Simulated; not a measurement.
**H3NO3W: a spread of methods and bases**

Aim: run H3NO3W under a spread of inputs, and see what each costs and gives.

Method: the settings change from run to run; program: unnamed code, Gaussian basis.

## (1) The geometry

The structure was relaxed beforehand with PBE0-D4 in a triple-zeta def2 set. W takes a core potential in def2 sets; no spin-orbit term is included.

SMILES `[NH2][W](=[O])(=[O])[OH]`, 8 atoms, charge 0, spin multiplicity 1.

Atoms are counted from 1 here; the program's logs count them from 0.

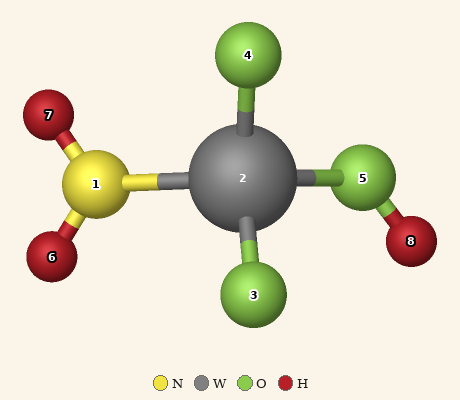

The structure; nitrogen yellow, tungsten grey, oxygen green, hydrogen red; atoms are numbered from 1 in the order of the file.

Coordinates:

```
N     0.1735    1.4290   -0.1820
W     0.1796   -0.5086   -0.2289
O     1.6168   -1.0475    0.5194
O     0.1093   -0.9938   -1.8649
O    -1.3234   -1.2137    0.6757
H     0.7036    1.9731    0.4815
H    -0.1782    2.0013   -0.9347
H    -1.2812   -1.6398    1.5340
```

## (2) r2SCAN50/x2c-TZVPPall

Set apart from the defaults: atoms shaken by 0.03 Å, a point charge of 2.00 e beside it.

in.yaml reads:

```yaml
crystal:
  periodic: [false, false, false]
  atoms:
    - {symbol: N, position_ang: [0.229843, 1.407639, -0.167363]}
    - {symbol: W, position_ang: [0.198358, -0.519715, -0.242427]}
    - {symbol: O, position_ang: [1.630300, -1.093619, 0.505938]}
    - {symbol: O, position_ang: [0.138461, -1.009882, -1.853312]}
    - {symbol: O, position_ang: [-1.324128, -1.207165, 0.651703]}
    - {symbol: H, position_ang: [0.667950, 1.953606, 0.436351]}
    - {symbol: H, position_ang: [-0.181211, 2.012653, -0.876977]}
    - {symbol: H, position_ang: [-1.270376, -1.619425, 1.577100]}
basis:
  gaussian: {orbitals: x2c-TZVPPall, point_charges: [{charge: 2.00, position_ang: [4.221, 0.536, -0.128]}]}
hamiltonian: {xc: {name: r2SCAN50}}
output: {forces: true}
```

Command:

```
dft run in.yaml --threads 4 --pin off --events-out ev --progress --plain --max-ram 10444MiB
```

The log of the run:

```text
Functional definition: r2SCAN50
  name "r2SCAN50"
  cite "Bursch, Neugebauer, Ehlert & Grimme, J. Chem. Phys. 156, 134105 (2022) doi:10.1063/5.0086040"
  cite "Furness, Kaplan, Ning, Perdew & Sun, J. Phys. Chem. Lett. 11, 8208 (2020) doi:10.1021/acs.jpclett.0c02405"
  cite "Furness, Kaplan, Ning, Perdew & Sun, J. Phys. Chem. Lett. 11, 9248 (2020) doi:10.1021/acs.jpclett.0c03077"
  parent r2scan
  parameter a = 0.5
  parameter k0 = 0.174
  parameter k1 = 0.065
  parameter a1 = 4.9479
  exchange = (1 - a)*r2scan_x(k0 = k0, k1 = k1, a1 = a1) + a*exact_x
  correlation = r2scan_c
1929 factors; their error is unknown
mean field evaluation 1: about -447004.4781 eV, gradient 1.0e2 eV
mean field evaluation 2: about -446938.8336 eV, gradient 2.4e2 eV
mean field evaluation 4: about -447021.2277 eV, gradient 1.2e1 eV
mean field evaluation 8: about -447021.4504 eV, gradient 1.2e-1 eV
mean field evaluation 16: about -447022.6594 eV, gradient 2.8e-3 eV
mean field -447022.65936122 eV, -16427.7797286835 hartree, gradient 2.9e-5 eV, S^2 0.000000; 0 other end points of the search recorded, 0 dependent functions left out
the calculation of the forces begins
reference -447022.65937952 eV, -16427.7797293559 hartree; 54, 54 occupied and 209, 209 virtual orbitals, 1929 factors
Total energy: -447022.65937952 eV, -16427.7797293559 hartree
Relativity: scalar
Atom 0 at     0.229843     1.407639    -0.167363 Å, force    -1.756990    -2.239702    -3.948070 eV/Å
Atom 1 at     0.198358    -0.519715    -0.242427 Å, force    -2.622986    -1.385609     0.048949 eV/Å
Atom 2 at     1.630300    -1.093619     0.505938 Å, force     1.559457     1.102037    -0.354294 eV/Å
Atom 3 at     0.138461    -1.009882    -1.853312 Å, force     0.262993     0.734424     1.377716 eV/Å
Atom 4 at    -1.324128    -1.207165     0.651703 Å, force     2.112187    -0.267464     1.412233 eV/Å
Atom 5 at     0.667950     1.953606     0.436351 Å, force     1.886708     2.533515     3.517137 eV/Å
Atom 6 at    -0.181211     2.012653    -0.876977 Å, force     0.066891    -0.668520     0.275990 eV/Å
Atom 7 at    -1.270376    -1.619425     1.577100 Å, force    -0.283710     1.109199    -2.507702 eV/Å
Dipole moment:    -1.247239     0.499411     0.450083 e Å
```

Wall time 16 s (4 threads of Arm Neoverse V2, shared host); peak memory 1.2 GiB.

Largest force 4.867 eV/Å, dipole 6.81 D.

## (3) BHLYP/def2-mTZVPP

Set apart from the defaults: D4 dispersion.

in.yaml reads:

```yaml
crystal:
  periodic: [false, false, false]
  atoms:
    - {symbol: N, position_ang: [0.173456, 1.429011, -0.182015]}
    - {symbol: W, position_ang: [0.179642, -0.508611, -0.228936]}
    - {symbol: O, position_ang: [1.616784, -1.047502, 0.519351]}
    - {symbol: O, position_ang: [0.109344, -0.993831, -1.864874]}
    - {symbol: O, position_ang: [-1.323393, -1.213716, 0.675664]}
    - {symbol: H, position_ang: [0.703611, 1.973147, 0.481502]}
    - {symbol: H, position_ang: [-0.178239, 2.001270, -0.934681]}
    - {symbol: H, position_ang: [-1.281215, -1.639769, 1.533998]}
basis:
  gaussian: {orbitals: def2-mTZVPP}
hamiltonian: {xc: {name: BHLYP}, dispersion: d4}
```

The command is unchanged.

The log of the run:

```text
Functional definition: BHLYP
  name "BHLYP"
  cite "Becke, J. Chem. Phys. 98, 1372 (1993) doi:10.1063/1.464304"
  cite "Becke, Phys. Rev. A 38, 3098 (1988) doi:10.1103/PhysRevA.38.3098"
  cite "Lee, Yang & Parr, Phys. Rev. B 37, 785 (1988) doi:10.1103/PhysRevB.37.785"
  parameter a = 0.5
  exchange = (1 - a)*b88_x + a*exact_x
  correlation = lyp_c
1377 factors; their error is unknown
mean field evaluation 1: about -9485.9364 eV, gradient 1.1e2 eV
mean field evaluation 2: about -9402.8444 eV, gradient 2.4e2 eV
mean field evaluation 4: about -9504.1715 eV, gradient 1.5e1 eV
mean field evaluation 8: about -9504.5560 eV, gradient 1.1e-1 eV
mean field evaluation 16: about -9504.6291 eV, gradient 1.0e-4 eV
mean field -9504.62908326 eV, -349.2886763408 hartree, gradient 3.2e-5 eV, S^2 0.000000; 0 other end points of the search recorded, 0 dependent functions left out
reference -9504.62923993 eV, -349.2886820983 hartree; 24, 24 occupied and 123, 123 virtual orbitals, 1377 factors
Total energy: -9504.86920037 eV, -349.2975004820 hartree
```

It took 1.6 s on 4 threads of Arm Neoverse V2, shared host; peak memory 0.26 GiB.

## (4) wPBEh/def2-mTZVP

Set apart from the defaults: high accuracy.

in.yaml: that of step 3 with these lines changed.

```diff
@@ -12,3 +12,5 @@
 basis:
-  gaussian: {orbitals: def2-mTZVPP}
-hamiltonian: {xc: {name: BHLYP}, dispersion: d4}
+  gaussian: {orbitals: def2-mTZVP}
+hamiltonian: {xc: {name: wPBEh}}
+accuracy: high
+output: {forces: true}
```

The command is unchanged.

The log of the run:

```text
Functional definition: wPBEh
  name "wPBEh"
  cite "Heyd, Scuseria & Ernzerhof, J. Chem. Phys. 118, 8207 (2003) doi:10.1063/1.1564060"
  cite "Krukau, Vydrov, Izmaylov & Scuseria, J. Chem. Phys. 125, 224106 (2006) doi:10.1063/1.2404663"
  cite "Heyd & Scuseria, J. Chem. Phys. 120, 7274 (2004) doi:10.1063/1.1668634"
  cite "Ernzerhof & Perdew, J. Chem. Phys. 109, 3313 (1998) doi:10.1063/1.476928"
  cite "Perdew, Burke & Ernzerhof, Phys. Rev. Lett. 77, 3865 (1996) doi:10.1103/PhysRevLett.77.3865"
  parent pbe
  parameter a = 0.25
  parameter omega = 0.11/bohr
  exchange = wpbe_x - a*pbe_x_sr(omega) + a*exact_x_sr(omega)
  correlation = pbe_c
2652 factors; integrals over basis functions are off by at most 6.3e-9 eV
127 factors; integrals over basis functions are off by at most 1.2e-9 eV
mean field evaluation 1: about -9480.6661 eV, gradient 1.2e2 eV
mean field evaluation 2: about -9309.9944 eV, gradient 3.2e2 eV
mean field evaluation 4: about -9502.7048 eV, gradient 3.5e1 eV
mean field evaluation 8: about -9504.7909 eV, gradient 4.6e-1 eV
mean field evaluation 16: about -9504.9654 eV, gradient 1.6e-3 eV
mean field -9504.96541077 eV, -349.3010361488 hartree, gradient 5.8e-8 eV, S^2 0.000000; 0 other end points of the search recorded, 0 dependent functions left out
the calculation of the forces begins
reference -9504.96541523 eV, -349.3010363129 hartree; 24, 24 occupied and 112, 112 virtual orbitals, 2652 factors
Total energy: -9504.96541523 eV, -349.3010363129 hartree
Atom 0 at     0.173456     1.429011    -0.182015 Å, force    -0.042624     0.079657     0.018983 eV/Å
Atom 1 at     0.179642    -0.508611    -0.228936 Å, force    -0.047555     0.215217     0.152977 eV/Å
Atom 2 at     1.616784    -1.047502     0.519351 Å, force     0.381189    -0.141518     0.149807 eV/Å
Atom 3 at     0.109344    -0.993831    -1.864874 Å, force    -0.009925    -0.143541    -0.422593 eV/Å
Atom 4 at    -1.323393    -1.213716     0.675664 Å, force    -0.394335    -0.068812    -0.045063 eV/Å
Atom 5 at     0.703611     1.973147     0.481502 Å, force     0.061674     0.064251     0.053977 eV/Å
Atom 6 at    -0.178239     2.001270    -0.934681 Å, force    -0.017860     0.066692    -0.077096 eV/Å
Atom 7 at    -1.281215    -1.639769     1.533998 Å, force     0.069436    -0.071946     0.169008 eV/Å
Dipole moment:    -0.281289     0.600094     0.496862 e Å
```

It took 7 s on 4 threads of Arm Neoverse V2, shared host; peak memory 0.63 GiB.

Largest force 0.446 eV/Å, dipole 3.98 D.

## (5) LC-wPBE/def2-TZVP

This run has charge +1, multiplicity 2, restricted open-shell orbitals, atoms shaken by 0.03 Å.

in.yaml reads:

```yaml
crystal:
  periodic: [false, false, false]
  atoms:
    - {symbol: N, position_ang: [0.174218, 1.414205, -0.170817]}
    - {symbol: W, position_ang: [0.169320, -0.560091, -0.261820]}
    - {symbol: O, position_ang: [1.638434, -1.054128, 0.518104]}
    - {symbol: O, position_ang: [0.086960, -1.021802, -1.888658]}
    - {symbol: O, position_ang: [-1.349345, -1.194283, 0.726351]}
    - {symbol: H, position_ang: [0.684862, 1.984222, 0.448587]}
    - {symbol: H, position_ang: [-0.164171, 2.015936, -0.955096]}
    - {symbol: H, position_ang: [-1.273748, -1.690340, 1.548531]}
basis:
  gaussian: {orbitals: def2-TZVP}
total_charge: 1
magnetization: {spin_polarized: false, initial_magnetization: 1}
hamiltonian: {xc: {name: LC-wPBE}}
output: {forces: true}
```

The command is unchanged.

The log of the run:

```text
Functional definition: LC-wPBE
  name "LC-wPBE"
  cite "Vydrov & Scuseria, J. Chem. Phys. 125, 234109 (2006) doi:10.1063/1.2409292"
  cite "Heyd & Scuseria, J. Chem. Phys. 120, 7274 (2004) doi:10.1063/1.1668634"
  cite "Ernzerhof & Perdew, J. Chem. Phys. 109, 3313 (1998) doi:10.1063/1.476928"
  cite "Perdew, Burke & Ernzerhof, Phys. Rev. Lett. 77, 3865 (1996) doi:10.1103/PhysRevLett.77.3865"
  parent pbe
  parameter omega = 0.4/bohr
  exchange = pbe_x_sr(omega) + exact_x_lr(omega)
  correlation = pbe_c
1064 factors; their error is unknown
327 factors; integrals over basis functions are off by at most 1.4e-5 eV
mean field evaluation 1: about -9472.4429 eV, gradient 1.3e2 eV
mean field evaluation 2: about -9341.4152 eV, gradient 2.9e2 eV
mean field evaluation 4: about -9491.1383 eV, gradient 5.8e1 eV
mean field evaluation 8: about -9498.9029 eV, gradient 4.0e0 eV
mean field evaluation 16: about -9498.9206 eV, gradient 7.2e-3 eV
mean field evaluation 32: about -9474.3745 eV, gradient 9.9e1 eV
mean field evaluation 64: about -9483.9309 eV, gradient 1.6e1 eV
mean field -9498.92058302 eV, -349.0788928265 hartree, gradient 3.0e-5 eV, S^2 0.750000; 2 other end points of the search recorded, 0 dependent functions left out
the calculation of the forces begins
reference -9498.92058303 eV, -349.0788928267 hartree; 24, 23 occupied and 158, 159 virtual orbitals, 1064 factors
Total energy: -9498.92058303 eV, -349.0788928267 hartree
Atom 0 at     0.174218     1.414205    -0.170817 Å, force    -0.589876     2.417226    -2.312549 eV/Å
Atom 1 at     0.169320    -0.560091    -0.261820 Å, force     0.107137    -5.347665     2.276507 eV/Å
Atom 2 at     1.638434    -1.054128     0.518104 Å, force    -2.478675     1.046885    -1.846465 eV/Å
Atom 3 at     0.086960    -1.021802    -1.888658 Å, force     0.390583     0.500413     0.937169 eV/Å
Atom 4 at    -1.349345    -1.194283     0.726351 Å, force     1.899116     0.855797    -1.413266 eV/Å
Atom 5 at     0.684862     1.984222     0.448587 Å, force     0.895082     1.023528     1.578964 eV/Å
Atom 6 at    -0.164171     2.015936    -0.955096 Å, force    -0.052508    -0.398536     0.525688 eV/Å
Atom 7 at    -1.273748    -1.690340     1.548531 Å, force    -0.170858    -0.097648     0.253951 eV/Å
Dipole moment:    -0.297273     1.516561     0.478966 e Å
```

Wall time 15 s (4 threads of Arm Neoverse V2, shared host); peak memory 0.59 GiB.

Largest force 5.813 eV/Å.

## (6) r2SCAN/def2-TZVPP

Set apart from the defaults: multiplicity 3, atoms shaken by 0.15 Å, rVV10 dispersion, high accuracy.

in.yaml reads:

```yaml
crystal:
  periodic: [false, false, false]
  atoms:
    - {symbol: N, position_ang: [0.241424, 1.324337, -0.565478]}
    - {symbol: W, position_ang: [0.313511, -0.537972, -0.319857]}
    - {symbol: O, position_ang: [1.631208, -0.838081, 0.848657]}
    - {symbol: O, position_ang: [0.198429, -1.066029, -1.956220]}
    - {symbol: O, position_ang: [-1.371890, -1.302040, 0.495905]}
    - {symbol: H, position_ang: [0.541234, 2.187710, 0.318994]}
    - {symbol: H, position_ang: [-0.011924, 2.067985, -0.798902]}
    - {symbol: H, position_ang: [-1.471209, -1.633059, 1.799919]}
basis:
  gaussian: {orbitals: def2-TZVPP}
magnetization: {spin_polarized: true, initial_magnetization: 2}
hamiltonian: {xc: {name: r2SCAN}, dispersion: rvv10}
accuracy: high
output: {forces: true}
```

Same command.

The log of the run:

```text
Functional definition: r2SCAN+rVV10
  name "r2SCAN+rVV10"
  cite "Furness, Kaplan, Ning, Perdew & Sun, J. Phys. Chem. Lett. 11, 8208 (2020) doi:10.1021/acs.jpclett.0c02405"
  cite "Furness, Kaplan, Ning, Perdew & Sun, J. Phys. Chem. Lett. 11, 9248 (2020) doi:10.1021/acs.jpclett.0c03077"
  cite "Vydrov & Van Voorhis, J. Chem. Phys. 133, 244103 (2010) doi:10.1063/1.3521275"
  cite "Sabatini, Gorni & de Gironcoli, Phys. Rev. B 87, 041108(R) (2013) doi:10.1103/PhysRevB.87.041108"
  cite "Ning et al., Phys. Rev. B 106, 075422 (2022) doi:10.1103/PhysRevB.106.075422"
  parent "r2scan"
  parameter k0 = 0.174
  parameter k1 = 0.065
  parameter a1 = 4.9479
  exchange = r2scan_x(k0 = k0, k1 = k1, a1 = a1)
  correlation = r2scan_c + rvv10(11.95, 0.0093)
3859 factors; integrals over basis functions are off by at most 4.5e-8 eV
mean field evaluation 1: about -9472.8638 eV, gradient 8.6e1 eV
mean field evaluation 2: about -9111.3153 eV, gradient 2.6e2 eV
mean field evaluation 4: about -9479.4145 eV, gradient 7.0e1 eV
mean field evaluation 8: about -9498.9999 eV, gradient 2.0e1 eV
mean field evaluation 16: about -9500.8193 eV, gradient 2.1e0 eV
mean field evaluation 32: about -9500.8369 eV, gradient 2.3e-8 eV
mean field evaluation 64: about -9500.8003 eV, gradient 1.0e0 eV
mean field evaluation 96: about -9499.1637 eV, gradient 5.3e0 eV
mean field evaluation 128: about -9500.7629 eV, gradient 2.0e0 eV
mean field -9500.83689969 eV, -349.1493161650 hartree, gradient 2.2e-8 eV, S^2 2.019689; 10 other end points of the search recorded, 0 dependent functions left out
the calculation of the forces begins
reference -9500.83690348 eV, -349.1493163042 hartree; 25, 23 occupied and 197, 199 virtual orbitals, 3859 factors
Total energy: -9500.83690348 eV, -349.1493163042 hartree
Atom 0 at     0.241424     1.324337    -0.565478 Å, force     6.670478    -8.848942     9.071125 eV/Å
Atom 1 at     0.313511    -0.537972    -0.319857 Å, force    -3.726878    -0.560338     0.397594 eV/Å
Atom 2 at     1.631208    -0.838081     0.848657 Å, force     0.634121    -0.569595     0.538157 eV/Å
Atom 3 at     0.198429    -1.066029    -1.956220 Å, force     0.543726    -0.826820    -0.542107 eV/Å
Atom 4 at    -1.371890    -1.302040     0.495905 Å, force     1.964334     0.277995     2.373349 eV/Å
Atom 5 at     0.541234     2.187710     0.318994 Å, force    -0.032098    -3.847898    -1.068031 eV/Å
Atom 6 at    -0.011924     2.067985    -0.798902 Å, force    -6.425463    13.858703    -7.836025 eV/Å
Atom 7 at    -1.471209    -1.633059     1.799919 Å, force     0.371781     0.516896    -2.934061 eV/Å
Dipole moment:    -0.007815     0.818613     0.162404 e Å
```

Run time: 2.6 min. Hardware: 4 threads of Arm Neoverse V2, shared host; peak memory 1.7 GiB.

Largest force 17.168 eV/Å, dipole 4.01 D, ⟨S²⟩ 2.020.

## (7) B2PLYP/def2-SVP

Set apart from the defaults: the search for lower states set to full.

in.yaml reads:

```yaml
crystal:
  periodic: [false, false, false]
  atoms:
    - {symbol: N, position_ang: [0.173456, 1.429011, -0.182015]}
    - {symbol: W, position_ang: [0.179642, -0.508611, -0.228936]}
    - {symbol: O, position_ang: [1.616784, -1.047502, 0.519351]}
    - {symbol: O, position_ang: [0.109344, -0.993831, -1.864874]}
    - {symbol: O, position_ang: [-1.323393, -1.213716, 0.675664]}
    - {symbol: H, position_ang: [0.703611, 1.973147, 0.481502]}
    - {symbol: H, position_ang: [-0.178239, 2.001270, -0.934681]}
    - {symbol: H, position_ang: [-1.281215, -1.639769, 1.533998]}
basis:
  gaussian: {orbitals: def2-SVP}
hamiltonian: {xc: {name: B2PLYP}}
scf: {lower_state_search: full}
```

The command is unchanged.

The log of the run:

```text
Functional definition: B2PLYP
  name "B2PLYP"
  cite "Grimme, J. Chem. Phys. 124, 034108 (2006) doi:10.1063/1.2148954"
  cite "Becke, Phys. Rev. A 38, 3098 (1988) doi:10.1103/PhysRevA.38.3098"
  cite "Lee, Yang & Parr, Phys. Rev. B 37, 785 (1988) doi:10.1103/PhysRevB.37.785"
  parameter a = 0.53
  parameter c = 0.27
  exchange = (1 - a)*b88_x + a*exact_x
  correlation = (1 - c)*lyp_c + c*(mp2_os + mp2_ss)
997 factors; integrals over basis functions are off by at most 9.6e-4 eV
mean field evaluation 1: about -9465.5746 eV, gradient 9.7e1 eV
mean field evaluation 2: about -9465.8811 eV, gradient 9.7e1 eV
mean field evaluation 4: about -9481.1823 eV, gradient 3.2e1 eV
mean field evaluation 8: about -9483.1169 eV, gradient 1.0e0 eV
mean field evaluation 16: about -9483.1715 eV, gradient 1.3e-3 eV
mean field evaluation 32: about -9481.5325 eV, gradient 2.2e1 eV
mean field evaluation 64: about -9483.1708 eV, gradient 5.4e-1 eV
mean field evaluation 96: about -9483.1715 eV, gradient 2.7e-3 eV
mean field -9483.17149555 eV, -348.5001245371 hartree, gradient 5.2e-6 eV, S^2 0.000000; 3 other end points of the search recorded, 0 dependent functions left out
4 core orbitals not correlated: weight in the atoms' cores, before any rotation towards them, 1.000 or more for the frozen orbitals, at most 0.000 for the correlated occupied ones
reference -9483.17168248 eV, -348.5001314065 hartree; 20, 20 occupied and 79, 79 virtual orbitals, 997 factors
second order -39.02155009 eV of doubles, -0.00000000 eV of singles
Total energy: -9493.70750100 eV, -348.8873155958 hartree
```

Wall time 3.7 s (4 threads of Arm Neoverse V2, shared host).

## (8) LC-wPBE/x2c-TZVPPall

Options: unrestricted orbitals, relativity set to none.

in.yaml: that of step 7 with these lines changed.

```diff
@@ -12,4 +12,5 @@
 basis:
-  gaussian: {orbitals: def2-SVP}
-hamiltonian: {xc: {name: B2PLYP}}
-scf: {lower_state_search: full}
+  gaussian: {orbitals: x2c-TZVPPall}
+magnetization: {spin_polarized: true, initial_magnetization: 0}
+hamiltonian: {xc: {name: LC-wPBE}, pseudopotentials: {relativity: none}}
+output: {forces: true}
```

Launched as before.

The log of the run:

```text
Functional definition: LC-wPBE
  name "LC-wPBE"
  cite "Vydrov & Scuseria, J. Chem. Phys. 125, 234109 (2006) doi:10.1063/1.2409292"
  cite "Heyd & Scuseria, J. Chem. Phys. 120, 7274 (2004) doi:10.1063/1.1668634"
  cite "Ernzerhof & Perdew, J. Chem. Phys. 109, 3313 (1998) doi:10.1063/1.476928"
  cite "Perdew, Burke & Ernzerhof, Phys. Rev. Lett. 77, 3865 (1996) doi:10.1103/PhysRevLett.77.3865"
  parent pbe
  parameter omega = 0.4/bohr
  exchange = pbe_x_sr(omega) + exact_x_lr(omega)
  correlation = pbe_c
1600 factors; their error is unknown
348 factors; integrals over basis functions are off by at most 3.5e-4 eV
mean field evaluation 1: about -410862.4316 eV, gradient 8.2e1 eV
mean field evaluation 2: about -410799.0598 eV, gradient 1.8e2 eV
mean field evaluation 4: about -410880.9957 eV, gradient 8.4e0 eV
mean field evaluation 8: about -410881.2249 eV, gradient 1.8e-1 eV
mean field evaluation 16: about -410881.2008 eV, gradient 2.6e-3 eV
mean field -410881.20075425 eV, -15099.6056224378 hartree, gradient 4.7e-5 eV, S^2 0.000000; 0 other end points of the search recorded, 0 dependent functions left out
the calculation of the forces begins
reference -410881.20075426 eV, -15099.6056224382 hartree; 54, 54 occupied and 209, 209 virtual orbitals, 1600 factors
WARN: the results are in doubt because the basis set is contracted for relativity, which is off
Total energy: -410881.20075426 eV, -15099.6056224382 hartree
Atom 0 at     0.173456     1.429011    -0.182015 Å, force     0.294051    -4.492910    -0.282498 eV/Å
Atom 1 at     0.179642    -0.508611    -0.228936 Å, force     5.801318    -3.845645    -4.007695 eV/Å
Atom 2 at     1.616784    -1.047502     0.519351 Å, force    -8.197084     3.269436    -4.075387 eV/Å
Atom 3 at     0.109344    -0.993831    -1.864874 Å, force     0.271781     3.032270     9.328875 eV/Å
Atom 4 at    -1.323393    -1.213716     0.675664 Å, force     2.255698     1.199937    -1.073362 eV/Å
Atom 5 at     0.703611     1.973147     0.481502 Å, force    -0.348914     0.401571    -0.241249 eV/Å
Atom 6 at    -0.178239     2.001270    -0.934681 Å, force     0.061532     0.385869     0.433319 eV/Å
Atom 7 at    -1.281215    -1.639769     1.533998 Å, force    -0.138381     0.049474    -0.082003 eV/Å
Dipole moment:    -0.178557     0.513974     0.432811 e Å
In doubt: the basis set is contracted for relativity, which is off
```

Run time: 11 s. Hardware: 4 threads of Arm Neoverse V2, shared host; peak memory 0.81 GiB.

Largest force 9.813 eV/Å, dipole 3.34 D, ⟨S²⟩ 0.000. The log holds a warning on this run.

[end of part 1 of 2]
